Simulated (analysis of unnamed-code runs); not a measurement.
# V_H in AlH₃: formation energy and charge states

An H vacancy (V_H) in AlH₃ (Fd3̄m), in a supercell of 64 atoms, by PBEsol in SIESTA. Formation energies are given with chemical potentials of the pure elements. For H this is the H-rich limit, where the defect costs the most; under Al-rich conditions every energy is 0.08 eV lower. The solid line is the lowest formation energy, dotted lines continue each charge state, and the slope is the charge.

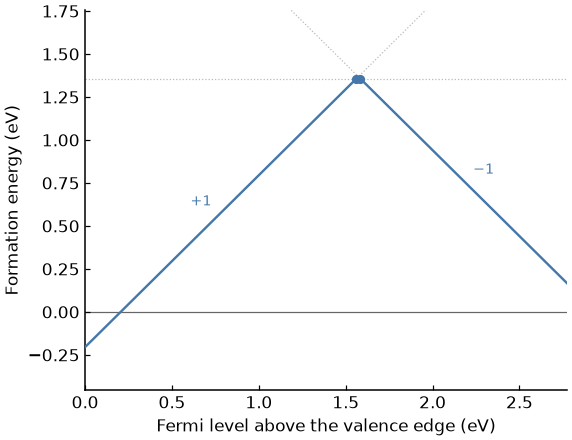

As the Fermi level rises through the gap, the lowest state goes +1 → 0 → −1. The transition levels are ε(+1/0) = 1.56 eV and ε(0/−1) = 1.59 eV above the valence edge. The range of 0 is narrower than the shift that the finite-size corrections give these levels, so it is uncertain. The formation energy is negative below about 0.2 eV; the crystal would take up the defect until the Fermi level leaves that range.

Charge states from +1 to −1 were run. The corrections for finite cell size reach 0.22 eV. The gap of 2.78 eV is that of PBEsol, which is as a rule too small; with a hybrid functional levels can move by several tenths of an eV too. Whether AlH₃ takes this structure at room conditions isn't tested here.

Values given without a source come from calculations.

Measured cost of this study's runs, whether or not they are used above, all on 1 thread of Arm Neoverse V2, shared host:

| program | run | level | formula | atoms | charge | k-mesh | cutoff | basis | runs | wall time |
| --- | --- | --- | --- | --- | --- | --- | --- | --- | --- | --- |
| Quantum ESPRESSO's pw.x and pp.x | SCF and post-processing | PBEsol | AlH3 | 64 | 0 | – | 979.6 eV | – | 1 | 86 s |
| Quantum ESPRESSO's pw.x and pp.x | SCF and post-processing | PBEsol | Al16H47 | 63 | -1 to +1 | – | 979.6 eV | – | 2 | 87 to 90 s each |
| Quantum ESPRESSO's pw.x | SCF | PBEsol | AlH3 | 16 | 0 | 6×6×6 | 979.6 eV | – | 1 | 2.2 min |
| Quantum ESPRESSO's pw.x and pp.x | SCF and post-processing | PBEsol, spin-polarised | Al16H47 | 63 | 0 | – | 979.6 eV | – | 1 | 3.7 min |
